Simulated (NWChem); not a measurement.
# One shape, several levels: C2H6 (SMILES CC)

Aim: a comparison of 6 runs (HF/STO-3G, HF/3-21G, M06-2X/STO-3G, B3LYP/6-31G*, MP2/def2-SVPD, CCSD(T)/aug-cc-pVDZ) of C2H6. 

The results are computed with NWChem 7.3.0.

**What is known from experiment.**

Gas-phase NMR on pure $^{13}$C-enriched ethane at room temperature, extrapolated to zero density, gives absolute isotropic shieldings for $^{13}$C$_2$H$_6$ of $180.775 \pm 0.002$ ppm for carbon and $29.889 \pm 0.002$ ppm for hydrogen [1]. Both rest on adopted shieldings of liquid TMS, $186.37$ and $32.815$ ppm [1], so the absolute carbon scale is less certain than the quoted error suggests. The spin–spin couplings are $^1J(\mathrm{C,H}) = 124.98 \pm 0.03$ Hz, $^1J(\mathrm{C,C}) = 35.00 \pm 0.02$ Hz, $^2J(\mathrm{C,H}) = -4.79 \pm 0.02$ Hz and $^3J(\mathrm{H,H}) = 8.08 \pm 0.02$ Hz [1]. The last is an average over internal rotation, to be compared with a weighted mean of gauche and trans couplings. Earlier measurements quoted in the same paper differ from these couplings by up to about $0.6$ Hz [1].

The infrared bands come from ethane formed within ices, not from the gas. The CH$_3$ rock lies at $822$ cm$^{-1}$ in a UV-irradiated CH$_3$OH:CH$_4$ ice at 30 K [2]. In an ice grown from C$_2$H$_2$, CO and H on gold at 10 K, bands at $1371$ and $2882$ cm$^{-1}$ are assigned to $\nu_6$ and $\nu_5$ [3]. Ethane produced from acetic acid in xenon at 10 K absorbs at $2880$ and $2973$ cm$^{-1}$ [4]; the lower band agrees with the $\nu_5$ position to $2$ cm$^{-1}$. Against a static calculation at the equilibrium geometry, vibrational averaging lowers both shieldings, while the C–H stretching bands fall roughly $100$ cm$^{-1}$ or more below harmonic values, mostly through anharmonicity and only by about $10$ cm$^{-1}$ through the surroundings.

Sources

[1] "Gas-Phase Studies of NMR Shielding and Indirect Spin–Spin Coupling in 13C-Enriched Ethane and Ethylene" (2024, doi:10.3390/molecules29184460)
[2] "Formation rates of complex organics in UV irradiated CH3OH-rich ices I: Experiments" (2009, arXiv:0908.1169)
[3] "Formation of interstellar propanal and 1-propanol ice: a pathway involving solid-state CO hydrogenation" (2019, arXiv:1905.07801)
[4] "UV-photoprocessing of acetic acid (CH3COOH)-bearing interstellar ice analogs" (2023, arXiv:2312.01845)

This is context; the session makes no direct comparison.

### Step 1. Starting point

C2H6 has 8 atoms, charge 0, and is taken as a singlet. As SMILES, `CC`. The coordinates come from a PBE0-D4/def2-TZVP relaxation.

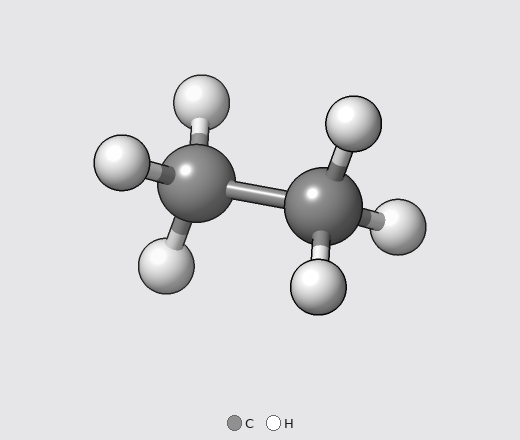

Viewed from a chosen angle; carbon grey, hydrogen white.

### Step 2. Energy and forces at HF/STO-3G (run 1)

c2h6.nw

```
START c2h6
memory 2200 mb
charge 0

GEOMETRY units atomic noautosym nocenter noautoz
C   -0.61756250   0.24982179  -1.27084082
C    0.61756250  -0.24982179   1.27084082
H    0.13322569  -1.00079896  -2.73235500
H   -2.65903363  -0.04856596  -1.18863773
H   -0.29971056   2.19246025  -1.89426147
H   -0.13303672   1.00079896   2.73235500
H    2.65903363   0.04837699   1.18844876
H    0.29952159  -2.19227128   1.89445044
END

BASIS spherical bse
* library STO-3G
END

SCF
thresh 1e-08
maxiter 80
END

TASK scf gradient
```

Launch:

```sh
nwchem c2h6.nw > c2h6.out
```

Output:

```text
[...]
  functions       =    16
[...]
  wavefunction    = RHF
[...]
         Total SCF energy =    -78.305617029264
      One-electron energy =   -188.479437042020
      Two-electron energy =     67.845290497761
 Nuclear repulsion energy =     42.328529514995
        Time for solution =      0.1s
[...]
                         RHF ENERGY GRADIENTS
    atom               coordinates                        gradient
                 x          y          z           x          y          z
   1 C      -0.617563   0.249822  -1.270841    0.010197  -0.004133   0.021119
   2 C       0.617563  -0.249822   1.270841   -0.010196   0.004119  -0.021097
   3 H       0.133226  -1.000799  -2.732355    0.001019  -0.002669  -0.005069
   4 H      -2.659034  -0.048566  -1.188638   -0.005599  -0.000392  -0.001411
   5 H      -0.299711   2.192460  -1.894261   -0.000016   0.004917  -0.003065
   6 H      -0.133037   1.000799   2.732355   -0.001011   0.002636   0.005055
   7 H       2.659034   0.048377   1.188449    0.005592   0.000391   0.001401
   8 H       0.299522  -2.192271   1.894450    0.000014  -0.004870   0.003066
[...]
```

It took 0.68 s on 1 thread of AMD EPYC 9R45 (Zen 5), shared host; peak memory 0.099 GiB.

### Step 3. Energy and forces at HF/3-21G (run 2)

struct.nw

```
start struct
title "C2H6"
memory stack 880 mb heap 220 mb global 1100 mb
geometry noautosym nocenter noautoz
 C    -0.326800    0.132200   -0.672500
 C     0.326800   -0.132200    0.672500
 H     0.070500   -0.529600   -1.445900
 H    -1.407100   -0.025700   -0.629000
 H    -0.158600    1.160200   -1.002400
 H    -0.070400    0.529600    1.445900
 H     1.407100    0.025600    0.628900
 H     0.158500   -1.160100    1.002500
end
basis spherical bse
 * library 3-21G
end
scf
 thresh 1e-08
 maxiter 80
end
task scf gradient
```

Launch:

```sh
nwchem struct.nw > struct.out
```

Output:

```text
[...]
  functions       =    30
[...]
  wavefunction    = RHF
[...]
         Total SCF energy =    -78.793396808540
      One-electron energy =   -188.557636105572
      Two-electron energy =     67.435706718024
 Nuclear repulsion energy =     42.328532579008
        Time for solution =      0.2s
[...]
                         RHF ENERGY GRADIENTS
    atom               coordinates                        gradient
                 x          y          z           x          y          z
   1 C      -0.617562   0.249822  -1.270841    0.008024  -0.003253   0.016615
   2 C       0.617562  -0.249822   1.270841   -0.008023   0.003243  -0.016599
   3 H       0.133226  -1.000799  -2.732355    0.001516  -0.002992  -0.004435
   4 H      -2.659033  -0.048566  -1.188638   -0.005475  -0.000594  -0.000573
   5 H      -0.299711   2.192460  -1.894261    0.000426   0.005014  -0.002324
   6 H      -0.133037   1.000799   2.732355   -0.001509   0.002966   0.004424
   7 H       2.659033   0.048377   1.188449    0.005469   0.000593   0.000566
   8 H       0.299522  -2.192271   1.894450   -0.000428  -0.004977   0.002326
[...]
```

It took 0.7 s on 1 thread of AMD EPYC 9R45 (Zen 5), shared host; peak memory 0.099 GiB.

Runs 3 to 5 aren't shown in full; the table further down has their settings and results.

### Step 4. The energy at CCSD(T)/aug-cc-pVDZ (run 6)

sp.nw

```
echo
START sp
TITLE "C2H6 energy"
memory total 2200 mb
GEOMETRY noautosym nocenter noautoz
 C       -0.326800       0.132200      -0.672500
 C        0.326800      -0.132200       0.672500
 H        0.070500      -0.529600      -1.445900
 H       -1.407100      -0.025700      -0.629000
 H       -0.158600       1.160200      -1.002400
 H       -0.070400       0.529600       1.445900
 H        1.407100       0.025600       0.628900
 H        0.158500      -1.160100       1.002500
END
BASIS spherical bse
 * library aug-cc-pVDZ
END
SCF
 thresh 1e-08
 maxiter 80
 print low
END
CCSD
 freeze core 2
 maxiter 60
END
TASK ccsd(t)
```

Launch:

```sh
nwchem sp.nw > sp.out
```

Output:

```text
[...]
  functions       =   100
[...]
  wavefunction    = RHF
[...]
         Total SCF energy =    -79.237228222313
      One-electron energy =   -189.192866449545
      Two-electron energy =     67.627105648224
 Nuclear repulsion energy =     42.328532579008
        Time for solution =      7.3s
[...]
 Total MP2 energy:            -79.550710300790172
[...]
             energy      energy      error      ampl     ampl      Block
                                                time     time      time
[...]
 Total CCSD energy:            -79.587391551487841
[...]
 Total CCSD+T(CCSD) energy:            -79.597291064184759
[...]
 Total CCSD(T) energy:                 -79.597082285591853
[...]
```

Wall time 71 s (1 thread of AMD EPYC 9R45 (Zen 5), shared host); peak memory 0.23 GiB.

### Step 5. The series

```csv
run,level,iteration cap,module,energy (Eh),dipole moment (D),HOMO energy (eV),LUMO energy (eV),wall time
1,HF/STO-3G,80,scf,-78.305617,0.00,-12.39,17.50,0.68 s
2,HF/3-21G,80,scf,-78.793397,0.00,-13.10,7.58,0.7 s
3,M06-2X/STO-3G,100,dft,-78.866274,0.00,-10.09,13.04,4.8 s
4,B3LYP/6-31G* (spherical functions),100,dft,-79.828886,0.00,-9.24,2.87,6.6 s
5,MP2/def2-SVPD,80,mp2,-79.491956,0.00,-13.23,2.82,9.3 s
6,CCSD(T)/aug-cc-pVDZ,80,ccsd(t),-79.597082,–,–,–,71 s
```

### Step 6. Outcome

| quantity | value |
| --- | --- |
| run 6: total energy | -79.59708 Eh |
| run 6: correlation energy (2 core orbitals frozen) | -359.9 mEh |
| run 6: (T) correction | -9.69 mEh |

**Reading.** Over runs 1, 2, 3, 4 the HOMO–LUMO gap runs from 12.11 eV (B3LYP/6-31G*) to 29.88 eV (HF/STO-3G). The two ends differ in method and basis. Totals of different functionals can't be ranked against each other. In runs 1, 3 the basis is minimal, so the values are rough. All runs together took 93 s, the longest 71 s.
